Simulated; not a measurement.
## Single-point calculation of TaCuN$_{2}$

The run: single-point calculation of TaCuN$_{2}$ (R-3m, 4 atoms in the cell). Method and program: DFT, PBE, plane waves, PAW, spin-polarised.

The structure derives from an entry of the Crystallography Open Database.

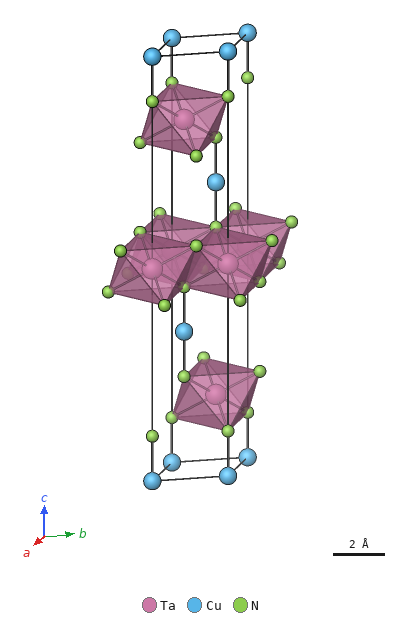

The input geometry (polyhedral view of the cell 3 times as large as that of the calculation, set on its symmetry axes, seen slightly off an axis; polyhedra are completed across the faces of the cell). An atom can appear more than once, as a periodic image.

## Key numbers

- outcome: converged
- space group (tolerance 0.01 Å): R-3m (166)
- electrons treated: 42
- free energy: −17327.5560 eV
- Fermi energy: 13.245 eV
- net moment of the cell: 0.00 μB
- integrated absolute moment: 0.00 μB
- pressure: 3.45 GPa
- largest force (length of the vector): 0.011 eV/Å
- hardware: 4 threads of Arm Neoverse V1, 24 GiB of memory available, shared host
- wall time: 13 s (CPU time 49 s)
- peak memory: 0.64 GiB

Settings chosen away from the usual ones: scf.occupations.method = "methfessel_paxton", scf.occupations.width = 0.001, kpoints.mp_grid.grid = [12, 12, 12]. Warnings of the run: some starting moments were not kept; the state was not tested for a lower one. Spin–orbit coupling is left out, which matters for Ta.

## Input file
```yaml
crystal:
  lattice:
    - [1.566988365358, 0.9047011545731, 5.820181764929]
    - [-1.566988365358, 0.9047011545731, 5.820181764929]
    - [2.282487233861e-34, -1.809402309096, 5.820181764937]
  atoms:
    - { symbol: Ta, position: [0.5, 0.5, 0.5], spin: 1.0 }
    - { symbol: Cu, position: [-2.424811754317e-19, -2.424811754317e-19, -2.424811754242e-19], spin: 1.0 }
    - { symbol: "N", position: [0.1057701911886, 0.1057701911886, 0.1057701911886] }
    - { symbol: "N", position: [0.8942298088114, 0.8942298088114, 0.8942298088114] }
basis:
  ecutwfc: 420
  ecutrho_ratio: 4
kpoints:
  mp_grid: { grid: [12, 12, 12] }
hamiltonian:
  xc: pbe
scf:
  occupations: { method: methfessel_paxton, width: 0.001 }
output:
  forces: true
  stress: true
magnetization:
  spin_polarized: true
```

Command:
```bash
dft run input.yaml --threads 4 --pin off --max-ram 8192MiB --backend cpu --events-out ev --progress --plain --runs-dir out
```

## What the program printed
```
basis.fft_grid_basis auto: the FFT boxes are laid along the combinations [[1, 0, -1], [0, 1, -1], [0, 0, 1]] of the cell's own vectors, 3.134, 3.134 and 6.095 Å long. The dense box has 24×24×45 points. Along the cell's own vectors, as sized, it would have 45×45×45, 3.52 times as many. Of the 12 symmetry operations that the crystal satisfies within crystal.symmetry.tolerance (time reversal apart; of a slab, those that keep its plane) the dense box along the cell's own vectors carries 12, and the one as laid loses 8 of those. basis.fft_grid_basis: typed keeps the cell's own vectors: state it where this run's energies or levels are differenced outside the engine with another run's, or held beside a run that keeps those vectors.
Engine: dft, aarch64-unknown-linux-gnu
Pseudopotentials: kind: paw
Pseudopotential: Ta, paw, valence charge 13, recommended cutoff 420 eV (normal), Ta.paw
Pseudopotential: Cu, paw, valence charge 19, recommended cutoff 420 eV (normal), Cu.paw
Pseudopotential: N, paw, valence charge 5, recommended cutoff 420 eV (normal), N.paw
Functional definition: PBE
  parameter kappa = 0.804
  parameter beta = 0.06672455060314922
  exchange = pbe_x(kappa = kappa, mu = beta*pi^2/3)
  correlation = pbe_c(beta = beta)
Crystal: 4 atoms, lattice volume = 49.506 Å³
Basis set: ecut = 420 eV, 973 PW (Γ), FFT grids on a1−a3, a2−a3, a3, exchange–correlation on 48×48×90 points (8 copies of the dense FFT grid, shifted against one another)
Bands: 27, of which v1, the nominal top of the filled ones, is band 21 counted from 1 (20 counted from 0)
Symmetry: 12 space group operations
Space group: R-3m (ITA 166), of the structure as read, at distance tolerance 3.7e-5 Å
Magnetic group: BNS 166.97 (UNI 1327), of the structure as read, at distance tolerance 3.7e-5 Å
k-points: 189 of 1728
Non-local potential: Ta, projectors of the file, l = 0: 3, l = 1: 2, l = 2: 2, l = 3: 1
Non-local potential: Cu, projectors of the file, l = 0: 3, l = 1: 2, l = 2: 3, l = 3: 1
Non-local potential: N, projectors of the file, l = 0: 2, l = 1: 2, l = 2: 1
PAW form: soft (Blöchl's): semilocal exchange-correlation on the pseudo side does not see the compensation charge
PAW one-centre angular grid: Ta, 590 points (default); XC on 64 Gauss nodes
PAW one-centre angular grid: Cu, 590 points (default); XC on 64 Gauss nodes
PAW one-centre angular grid: N, 110 points (default); XC on 64 Gauss nodes
Initial density: superposition of atomic densities (chi_scale 0.1, normalization cell, long waves kept (reshape's long-wave potential 0.02 eV rms))
Starting moments: Σ|m| = 2 μB on 2 of 4 sites
Initial wavefunctions: pseudopotential atomic-orbital guess
Functional: x = pbe(κ = 0.804, μ = 0.2195149727645171), c = pbe(β = 0.06672455060314922)
SCF iter   1: F=—  HF=-17329.904871 eV  |F-HF|=—  |Δ(HF+E_count)|=         —  Δρ=1.09e-1 (↑1.09e-1 ↓1.08e-1)  dr2=2.19e1  dr2_m=1.99e-1  M=0.257 μB ∫|m|=0.370 μB  β_m=0.30  ethr=3.10e-3  ⟨swp⟩=6.0  Hψ=39394  notcnv=0
Mixer restart at iter 1: flushing history
preconditioner: auto → none  [insulator: Δε(μ)=0.003 eV  Ē_g=9.200 eV  σ=0.001 eV  W_gap=0.61  n_scr=16 (ndim 8)  ℏωp=26.9 eV  f_vac=0.000  D(μ)=4.07/eV (n_scr^D=42)  ε∞_Penn≈9.6]
SCF iter   2: F=—  HF=-17331.218024 eV  |F-HF|=—  |Δ(HF+E_count)|=    1.31e0  Δρ=8.92e-2 (↑8.86e-2 ↓8.92e-2)  dr2=1.38e1  dr2_m=1.39e-1  M=0.000 μB ∫|m|=0.243 μB  β_m=0.24  ethr=3.10e-3  ⟨swp⟩=3.2  Hψ=28757  notcnv=0  defer=546
SCF iter   3: F=—  HF=-17327.749614 eV  |F-HF|=—  |Δ(HF+E_count)|=    3.47e0  Δρ=3.26e-2 (↑3.08e-2 ↓3.26e-2)  dr2=1.33e0  dr2_m=1.15e-1  M=0.000 μB ∫|m|=0.241 μB  β_m=0.46  ethr=3.10e-3  ⟨swp⟩=3.0  Hψ=23807  notcnv=0  defer=708
SCF iter   4: F=—  HF=-17327.794341 eV  |F-HF|=—  |Δ(HF+E_count)|=   4.47e-2  Δρ=4.14e-2 (↑4.14e-2 ↓4.11e-2)  dr2=2.87e0  dr2_m=1.65e-2  M=0.011 μB ∫|m|=0.177 μB  β_m=0.47  ethr=3.10e-3  ⟨swp⟩=2.1  Hψ=17243  notcnv=0  defer=718
SCF iter   5: F=—  HF=-17327.585767 eV  |F-HF|=—  |Δ(HF+E_count)|=   2.09e-1  Δρ=1.27e-2 (↑1.12e-2 ↓1.27e-2)  dr2=2.35e-1  dr2_m=6.17e-3  M=0.000 μB ∫|m|=0.114 μB  β_m=0.45  ethr=3.10e-3  ⟨swp⟩=2.0  Hψ=14834  notcnv=0  defer=720
SCF iter   6: F=—  HF=-17327.559545 eV  |F-HF|=—  |Δ(HF+E_count)|=   2.62e-2  Δρ=6.36e-3 (↑3.32e-3 ↓6.36e-3)  dr2=4.43e-2  dr2_m=2.98e-3  M=0.000 μB ∫|m|=0.069 μB  β_m=0.73  ethr=5.59e-4  ⟨swp⟩=2.1  Hψ=12929  notcnv=0  defer=721
SCF iter   7: F=—  HF=-17327.560049 eV  |F-HF|=—  |Δ(HF+E_count)|=   5.05e-4  Δρ=4.85e-3 (↑3.17e-3 ↓4.85e-3)  dr2=2.07e-2  dr2_m=5.59e-4  M=0.000 μB ∫|m|=0.027 μB  β_m=0.58  ethr=1.06e-4  ⟨swp⟩=2.2  Hψ=16410  notcnv=0  defer=720
SCF iter   8: F=—  HF=-17327.556002 eV  |F-HF|=—  |Δ(HF+E_count)|=   4.05e-3  Δρ=1.86e-3 (↑1.86e-3 ↓1.27e-3)  dr2=2.64e-3  dr2_m=8.87e-4  M=0.000 μB ∫|m|=0.018 μB  β_m=0.60  ethr=4.93e-5  ⟨swp⟩=2.3  Hψ=15325  notcnv=0  defer=720
SCF iter   9: F=—  HF=-17327.555937 eV  |F-HF|=—  |Δ(HF+E_count)|=   6.49e-5  Δρ=4.57e-4 (↑3.64e-4 ↓4.57e-4)  dr2=2.94e-4  dr2_m=3.84e-6  M=0.000 μB ∫|m|=0.002 μB  β_m=0.71  ethr=6.27e-6  ⟨swp⟩=2.5  Hψ=16119  notcnv=0  defer=720
SCF iter  10: F=—  HF=-17327.555902 eV  |F-HF|=—  |Δ(HF+E_count)|=   3.49e-5  Δρ=1.82e-4 (↑1.82e-4 ↓1.65e-4)  dr2=4.82e-5  dr2_m=1.65e-7  M=0.000 μB ∫|m|=0.000 μB  β_m=0.76  ethr=6.99e-7  ⟨swp⟩=2.0  Hψ=11705  notcnv=0  defer=720
SCF iter  11: F=—  HF=-17327.556022 eV  |F-HF|=—  |Δ(HF+E_count)|=         —  Δρ=4.29e-5 (↑4.29e-5 ↓3.33e-5)  dr2=2.72e-6  dr2_m=1.68e-8  M=0.000 μB ∫|m|=0.000 μB  β_m=0.76  ethr=1.15e-7  ⟨swp⟩=2.0  Hψ=12712  notcnv=0  defer=720
Mixer restart at iter 11: flushing history
iteration 11: the input's own smearing fills from here on; a Gaussian of 0.001 eV has filled iterations ahead of it
SCF iter  12: F=—  HF=-17327.556029 eV  |F-HF|=—  |Δ(HF+E_count)|=   6.72e-6  S|Δr|=    0.00e0  Δρ=1.58e-4 (↑1.53e-4 ↓1.58e-4)  dr2=4.47e-5  dr2_m=3.80e-9  M=0.000 μB ∫|m|=0.000 μB  β_m=0.76  ethr=6.47e-9  ⟨swp⟩=2.9  Hψ=19707  notcnv=0  defer=720
SCF iter  13: F=—  HF=-17327.556022 eV  |F-HF|=—  |Δ(HF+E_count)|=   7.01e-6  S|Δr|=    0.00e0  Δρ=5.47e-6 (↑5.47e-6 ↓3.12e-6)  dr2=1.71e-8  dr2_m=2.88e-9  M=0.000 μB ∫|m|=0.000 μB  β_m=0.78  ethr=2.38e-10  ⟨swp⟩=4.0  Hψ=44225  notcnv=0
SCF iter  14: F=—  HF=-17327.556022 eV  |F-HF|=—  |Δ(HF+E_count)|=   2.72e-9  S|Δr|=    0.00e0  Δρ=2.80e-6 (↑2.80e-6 ↓2.38e-6)  dr2=1.46e-8  dr2_m=5.67e-10  M=0.000 μB ∫|m|=0.000 μB  β_m=0.62  ethr=4.06e-11  ⟨swp⟩=3.8  Hψ=27174  notcnv=0
SCF iter  15: F=—  HF=-17327.556022 eV  |F-HF|=—  |Δ(HF+E_count)|=   3.92e-9  S|Δr|=    0.00e0  Δρ=1.28e-6 (↑6.00e-7 ↓1.28e-6)  dr2=7.60e-10  dr2_m=3.09e-10  M=0.000 μB ∫|m|=0.000 μB  β_m=0.64  ethr=3.47e-11  ⟨swp⟩=3.2  Hψ=24774  notcnv=0
SCF iter  16: F=-17327.556022 eV  HF=-17327.556022 eV  |F-HF|=5.89e-10  |Δ(HF+E_count)|=  1.46e-10  S|Δr|=    0.00e0  Δρ=5.82e-7 (↑5.82e-7 ↓3.15e-7)  dr2=6.44e-10  dr2_m=3.33e-11  M=0.000 μB ∫|m|=0.000 μB  ethr=1.81e-12  ⟨swp⟩=2.9  Hψ=20476  notcnv=0
SCF 1 converged in 16 iterations: F = -17327.556022 eV  dr2 = 6.44e-10
  greatest PAW one-centre occupation: 1.000 electrons in one spin orbital (limit 2), on the Cu atom at site 1 (counted from 0), in its partial waves of l = 0
```

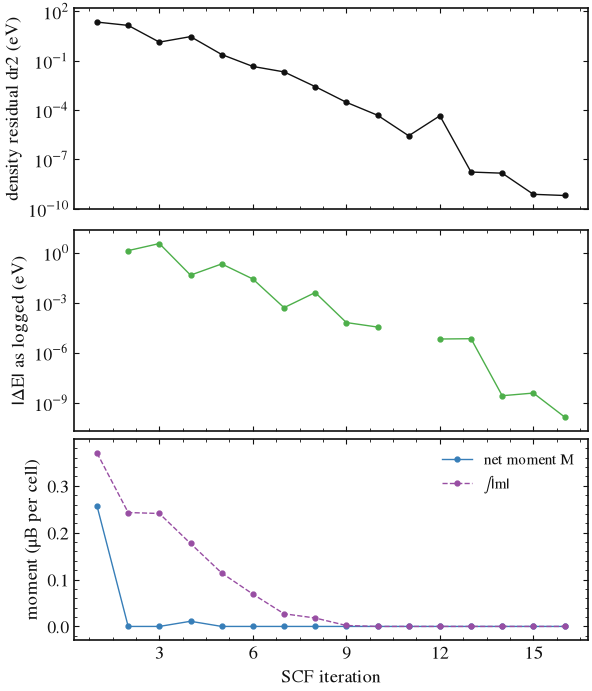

Convergence of the self-consistent field: density residual dr2, size of the energy change and magnetic moment against the SCF iteration. The residual falls unevenly and jumps up by a factor of two or more 2 times on the way down. The net moment goes from 0.3 to 0.0 μB per cell, and ∫|m| falls to zero.

```
WARN: the starting moments were not kept: the SCF closed with an absolute magnetisation of 6.2e-6 μB, where they sum to 2 μB in size (2 sites). That is at most 0.1 of that sum. Measured as dr2_m measures the in/out step, that magnetisation stands 8.5e-12 eV from none, at or under the dr2_threshold of 1.0e-7 eV: it is no larger than a step whose dr2_m would equal this threshold. The system may hold no moment; this SCF shows only that its start led to no more than that. To try another start: raise the starting moments (crystal.atoms[].spin, magnetization.per_species, magnetization.initial_magnetization, or on a non-collinear deck that types none of these the spinor_matrix: blocks that start its atoms; where the total moment is fixed, keep their sum and leave initial_magnetization as it is; typed ones take the place of any that the run laid by itself, positive ones on a crystal's lanthanoids without a Hubbard term where scf.initial_density.shell_occupations: [] is typed) or, if the notice of its spin-set hold's release reads "site moments contracting" or "site moments show no strong build", lengthen the hold (scf.mixing.spin_hold: { on: { confirm: 4 } }). Each may lead to a state that holds a moment. A second SCF, from the converged charge density, with the starting moments and any scf.initial_density.shell_occupations laid on it anew, would have followed, and was not run: the deck does not ask for one (magnetization.retry_lost_moments is false, the default). To let it run, set magnetization.retry_lost_moments: true and run the deck again, where that key's refused combinations let it; where memory then withholds it, that run's warning says so.
this state was not tested for a lower state beside it, because cold or Methfessel-Paxton smearing, or corrected tetrahedra, fill the levels in a way that the test cannot read (fill_not_monotonic; see scf.lower_state_search)
SCF converged after 16 iterations
Magnetization: 0.0000 μB (21.0000 up, 21.0000 down)
Absolute magnetization: 0.0000 μB (∫|ρ↑−ρ↓|, with the PAW one-centre terms)
Spin contamination: 0.0000 ħ² per cell (⟨S²⟩ above its minimum at these occupations)
Per-site moments (μB) at R_I (Å): [(6.663184595420296e-7, 0.8657109431401316), (1.0953944503735448e-6, 0.7618071508111668), (-9.056926641733387e-7, 0.7618071508111668), (-9.056926641315855e-7, 0.7618071508111668)]
Free energy (F): -17327.556022 eV
Harris-Foulkes:  -17327.556022 eV  (|F-HF|=5.89e-10)
Internal energy: -17327.556022 eV  (E = F + TS)
E sigma→0 (E₀):  -17327.556022 eV
Fermi energy:    13.244964 eV
Step filling:    the computed levels leave a gap of 0.4684 eV = 468.4 smearing widths at the electron count; against every level under it full and every level over it empty, smearing changes F+E_penalty+E_count by +0.00e0 meV and its σ→0 estimate by +0.00e0 meV
--- Per-component energies (eV) ---
  E_band       = -570.584880
  E_kinetic    = 925.631382
  E_local      = -6075.367950  (includes V_loc(G=0)·N_el)
  E_nonlocal   = 497.997108
  E_hartree    = 2579.202389
  E_xc         = -427.003626
  E_vxc        = -470.695364  (∫ρ·V_xc dr)
  E_paw        = -10315.972387  (= ΣΔE_a)
  E_vpaw       = -606.555406  (= ΣTr[D̂ρ^β])
  E_aug_tail   = 0.000622  (compensation charges beyond the density's cutoff)
  E_ewald      = -4512.043561
  E_smearing   = -0.000000  (= −TS)
  E_closure    = -0.000000  (closes the sum)
  Σ components = -17327.556022   (vs F -17327.556022, Δ=0.00e0)
--- Forces (eV/Å), atoms counted from 1 ---
  atom   1  Ta     0.00000000    -0.00000000     0.00000000
  atom   2  Cu     0.00000000     0.00000000     0.00000000
  atom   3  N     -0.00000000    -0.00000000    -0.01096140
  atom   4  N      0.00000000     0.00000000     0.01096140
  max |Σ_I F_I| component: 1.85e-17 eV/Å
--- Stress (GPa, compression-positive) ---
        3.447260       0.000000       0.000000
        0.000000       3.447260       0.000000
        0.000000       0.000000       3.464330
  P = ⅓ Tr σ = 3.4530 GPa (34.530 kbar)
```
